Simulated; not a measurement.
**Single-point calculation, with input and output: Ti₃AlPd₂**

Ti₃AlPd₂ (P4/mmm, 6 atoms in the cell), computed with DFT, PBE, plane waves, PAW, no spin polarisation.

The structure derives from an entry of the Crystallography Open Database. Figures and captions count atoms from 1; the log counts them from 0 in places.

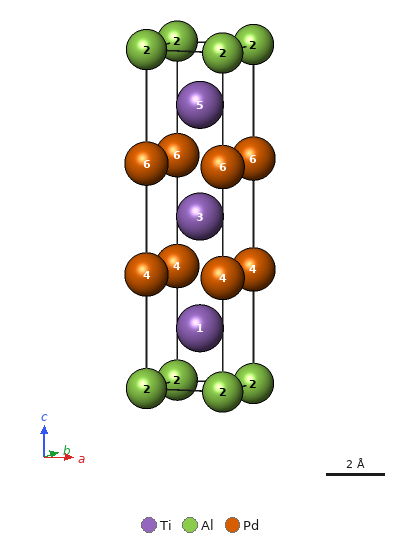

The structure as given in the input (spheres-only view of the cell of the calculation, seen slightly off an axis; atoms are numbered from 1 in the order of the input).

Input file
```yaml
crystal:
  lattice:
    - [2.8371820088, 0.0, 0.0]
    - [0.0, 2.8371820088, 0.0]
    - [0.0, 0.0, 11.7795005013]
  atoms:
    - { symbol: Ti, position: [0.5, 0.5, 0.1704700618] }
    - { symbol: Al, position: [0.0, 0.0, 0.0] }
    - { symbol: Ti, position: [0.5, 0.5, 0.5] }
    - { symbol: Pd, position: [0.0, 0.0, 0.3364217357] }
    - { symbol: Ti, position: [0.5, 0.5, 0.8295299382] }
    - { symbol: Pd, position: [0.0, 0.0, 0.6635782643] }
basis:
  ecutwfc: 420
  xc_grid: 1
kpoints:
  mp_grid: { grid: [12, 12, 4] }
hamiltonian:
  xc: pbe
scf:
  occupations: { method: gaussian, width: 0.1 }
  lower_state_search: standard
output:
  forces: true
  eigenvalues: true
  stress: true
```

Machine: 2 threads of Arm Neoverse V2, 24 GiB of memory available, shared host.

Launched with:
```bash
dft run input.yaml --threads 2 --pin off --max-ram 5120MiB --backend cpu --events-out ev --progress --plain --runs-dir out
```

Log
```
Engine: dft, aarch64-unknown-linux-gnu
Pseudopotentials: kind: paw
Pseudopotential: Ti, paw, valence charge 12, recommended cutoff 420 eV (normal), Ti.paw
Pseudopotential: Al, paw, valence charge 3, recommended cutoff 420 eV (normal), Al.paw
Pseudopotential: Pd, paw, valence charge 18, recommended cutoff 420 eV (normal), Pd.paw
Functional definition: PBE
  parameter kappa = 0.804
  parameter beta = 0.06672455060314922
  exchange = pbe_x(kappa = kappa, mu = beta*pi^2/3)
  correlation = pbe_c(beta = beta)
Crystal: 6 atoms, lattice volume = 94.820 Å³
Basis set: ecut = 420 eV, 1851 PW (Γ)
Bands: 45, of which v1, the nominal top of the filled ones, is band 38 counted from 1 (37 counted from 0)
Symmetry: 16 space group operations
Space group: P4/mmm (ITA 123), of the structure as read, at distance tolerance 4.6e-5 Å
k-points: 84 of 576
Non-local potential: Ti, projectors of the file, l = 0: 3, l = 1: 2, l = 2: 3, l = 3: 1
Non-local potential: Al, projectors of the file, l = 0: 2, l = 1: 2, l = 2: 1
Non-local potential: Pd, projectors of the file, l = 0: 2, l = 1: 2, l = 2: 2, l = 3: 1
PAW form: soft (Blöchl's): semilocal exchange-correlation on the pseudo side does not see the compensation charge
PAW one-centre angular grid: Ti, 590 points (default); XC on 64 Gauss nodes
PAW one-centre angular grid: Al, 110 points (default); XC on 64 Gauss nodes
PAW one-centre angular grid: Pd, 590 points (default); XC on 64 Gauss nodes
Initial density: superposition of atomic densities (neutral atoms: chi_scale 0, normalization atom), corrected by the library's trained network
Initial wavefunctions: pseudopotential atomic-orbital guess
Functional: x = pbe(κ = 0.804, μ = 0.2195149727645171), c = pbe(β = 0.06672455060314922)
SCF iter   1: F=—  HF=-21985.166008 eV  |F-HF|=—  |Δ(HF+E_count)|=         —  Δρ=8.34e-3  dr2=7.03e-1  ethr=1.77e-3  ⟨swp⟩=5.3  Hψ=12671  notcnv=0
preconditioner: auto → Kerker (q_TF=auto, 2.624 Å⁻¹)  [metal: Δε(μ)=0.011 eV  Ē_g=4.211 eV  σ=0.100 eV  W_gap=0.06  n_scr=28 (ndim 8)  ℏωp=22.6 eV  f_vac=0.000  D(μ)=6.74/eV (n_scr^D=84)]
SCF iter   2: F=—  HF=-21985.155032 eV  |F-HF|=—  |Δ(HF+E_count)|=   1.10e-2  Δρ=4.10e-3  dr2=2.13e-1  ethr=9.37e-4  ⟨swp⟩=1.0  Hψ=4452  notcnv=0
SCF iter   3: F=—  HF=-21985.149542 eV  |F-HF|=—  |Δ(HF+E_count)|=   5.49e-3  Δρ=9.76e-4  dr2=3.44e-3  ethr=2.83e-4  ⟨swp⟩=1.0  Hψ=3664  notcnv=0
SCF iter   4: F=—  HF=-21985.149180 eV  |F-HF|=—  |Δ(HF+E_count)|=   3.61e-4  Δρ=3.49e-4  dr2=4.28e-4  ethr=4.59e-6  ⟨swp⟩=2.0  Hψ=4720  notcnv=0
SCF iter   5: F=—  HF=-21985.149122 eV  |F-HF|=—  |Δ(HF+E_count)|=   5.78e-5  Δρ=1.32e-4  dr2=8.33e-5  ethr=5.71e-7  ⟨swp⟩=2.2  Hψ=5468  notcnv=0
SCF iter   6: F=—  HF=-21985.149119 eV  |F-HF|=—  |Δ(HF+E_count)|=   3.73e-6  Δρ=3.49e-5  dr2=1.66e-6  ethr=1.11e-7  ⟨swp⟩=1.8  Hψ=4058  notcnv=0
SCF iter   7: F=—  HF=-21985.149118 eV  |F-HF|=—  |Δ(HF+E_count)|=   2.63e-7  Δρ=9.72e-6  dr2=1.66e-7  ethr=2.22e-9  ⟨swp⟩=2.0  Hψ=5144  notcnv=0
SCF iter   8: F=-21985.149118 eV  HF=-21985.149118 eV  |F-HF|=3.00e-8  |Δ(HF+E_count)|=   2.72e-8  Δρ=2.63e-6  dr2=3.27e-8  ethr=1.33e-10  ⟨swp⟩=7.7  Hψ=12503  notcnv=0
SCF 1 converged in 8 iterations: F = -21985.149118 eV  dr2 = 3.27e-8
  greatest PAW one-centre occupation: 0.999 electrons in one spin orbital (limit 2), on the Pd atom at site 5 (counted from 0), in its partial waves of l = 0
```

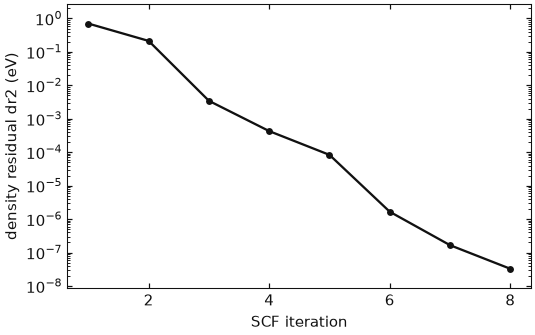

Convergence of the self-consistent field: density residual dr2 against the SCF iteration. The residual falls at every step.

```
SCF converged after 8 iterations
Free energy (F): -21985.149118 eV
Harris-Foulkes:  -21985.149118 eV  (|F-HF|=3.00e-8)
Internal energy: -21985.114089 eV  (E = F + TS)
E sigma→0 (E₀):  -21985.131604 eV
Entropy (-TS):   -0.035029 eV (-5.838 meV/atom)
Fermi energy:    15.129899 eV
--- Per-component energies (eV) ---
  E_band       = -856.638899
  E_kinetic    = 1869.131384
  E_local      = -10160.333682  (includes V_loc(G=0)·N_el)
  E_nonlocal   = 464.912563
  E_hartree    = 4482.490281
  E_xc         = -672.383618
  E_vxc        = -821.912364  (∫ρ·V_xc dr)
  E_paw        = -11109.128726  (= ΣΔE_a)
  E_vpaw       = -1173.429068  (= ΣTr[D̂ρ^β])
  E_aug_tail   = 0.000795  (compensation charges beyond the density's cutoff)
  E_ewald      = -6859.803086
  E_smearing   = -0.035029  (= −TS)
  E_closure    = -0.000000  (closes the sum)
  Σ components = -21985.149118   (vs F -21985.149118, Δ=0.00e0)
--- Forces (eV/Å), atoms counted from 1 ---
  atom   1  Ti     0.00000000     0.00000000     0.00028895
  atom   2  Al     0.00000000    -0.00000000     0.00000000
  atom   3  Ti     0.00000000     0.00000000     0.00000000
  atom   4  Pd     0.00000000     0.00000000    -0.00090095
  atom   5  Ti     0.00000000     0.00000000    -0.00028895
  atom   6  Pd     0.00000000     0.00000000     0.00090095
  max |Σ_I F_I| component: 4.77e-29 eV/Å
--- Stress (GPa, compression-positive) ---
        0.032101       0.000000       0.000000
        0.000000       0.032101       0.000000
        0.000000       0.000000       0.049891
  P = ⅓ Tr σ = 0.0380 GPa (0.380 kbar)
--- Band table (eV; the first three rows and the last of 84) ---
  k-point 0: bands = ["-69.8678", "-69.8678", "-41.9273", "-41.6884", "-41.6881", "-35.6093", "-35.6080", "-35.4810", "-35.4810", "-35.4808", "-35.4808", "-18.2451", "-18.0550", "-18.0449", "-17.9148", "-17.9148", "-17.6709", "-17.6709", "-17.6706", "-17.6706", "6.6115", "8.5456", "9.0346", "10.1459", "10.2070", "10.2670", "10.3684", "12.0423", "12.3901", "12.3901", "12.5245", "12.5245", "13.2803", "13.3487", "13.3839", "14.1576", "14.4366", "14.5802", "15.3844", "15.7974", "16.4680", "16.9343", "16.9343", "17.0604", "17.0604"]
  k-point 1: bands = ["-69.8678", "-69.8678", "-41.9273", "-41.6884", "-41.6881", "-35.6094", "-35.6080", "-35.4810", "-35.4810", "-35.4808", "-35.4808", "-18.2451", "-18.0547", "-18.0452", "-17.9148", "-17.9148", "-17.6709", "-17.6709", "-17.6706", "-17.6706", "6.6219", "8.3726", "9.2785", "10.0955", "10.2073", "10.3681", "10.3820", "11.6140", "12.3896", "12.3896", "12.5250", "12.5250", "13.3487", "13.3839", "13.7512", "14.1772", "14.3890", "14.6084", "15.1532", "15.8581", "16.5171", "16.8645", "16.8645", "17.1707", "17.1707"]
  k-point 2: bands = ["-69.8678", "-69.8678", "-41.9273", "-41.6884", "-41.6881", "-35.6094", "-35.6080", "-35.4811", "-35.4811", "-35.4808", "-35.4808", "-18.2451", "-18.0544", "-18.0455", "-17.9148", "-17.9148", "-17.6709", "-17.6709", "-17.6706", "-17.6706", "6.6327", "8.2601", "9.4707", "10.0553", "10.2075", "10.3678", "10.5650", "11.1952", "12.3892", "12.3892", "12.5255", "12.5255", "13.3486", "13.3839", "14.2048", "14.2931", "14.3412", "14.6286", "14.7766", "15.8972", "16.5771", "16.8253", "16.8253", "17.2683", "17.2683"]
  k-point 83: bands = ["-69.8440", "-69.8439", "-41.8188", "-41.5801", "-41.5799", "-35.6220", "-35.6220", "-35.6215", "-35.6215", "-35.5812", "-35.5794", "-18.3008", "-18.3008", "-18.1459", "-18.0594", "-18.0594", "-18.0586", "-18.0586", "-17.9488", "-17.9430", "9.8330", "10.1256", "10.5878", "10.5878", "10.7981", "10.8992", "10.8992", "11.4725", "12.8740", "13.2971", "13.2971", "13.7016", "14.2690", "14.2706", "15.0689", "15.0689", "15.0722", "15.0722", "15.1664", "15.5153", "17.2047", "17.5715", "18.1375", "18.1375", "18.3691"]
```

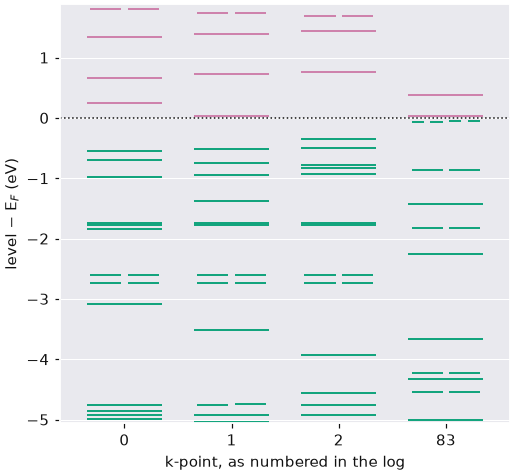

Kohn–Sham levels near the Fermi level (dotted) at the few k-points that the log prints; levels within 0.02 eV of each other stand side by side. The system is metallic on the full mesh.

Key numbers

- outcome: converged
- space group (tolerance 0.01 Å): P4/mmm (123)
- electrons treated: 75
- free energy: −21985.1491 eV
- Fermi energy: 15.130 eV
- gap on the k-point mesh: none (metallic)
- pressure: 0.04 GPa
- largest force (length of the vector): 0.001 eV/Å
- wall time: 8 s (CPU time 16 s)
- peak memory: 0.53 GiB

Remarks

Settings chosen away from the usual ones: scf.lower_state_search set to standard; basis.xc_grid set to 1.
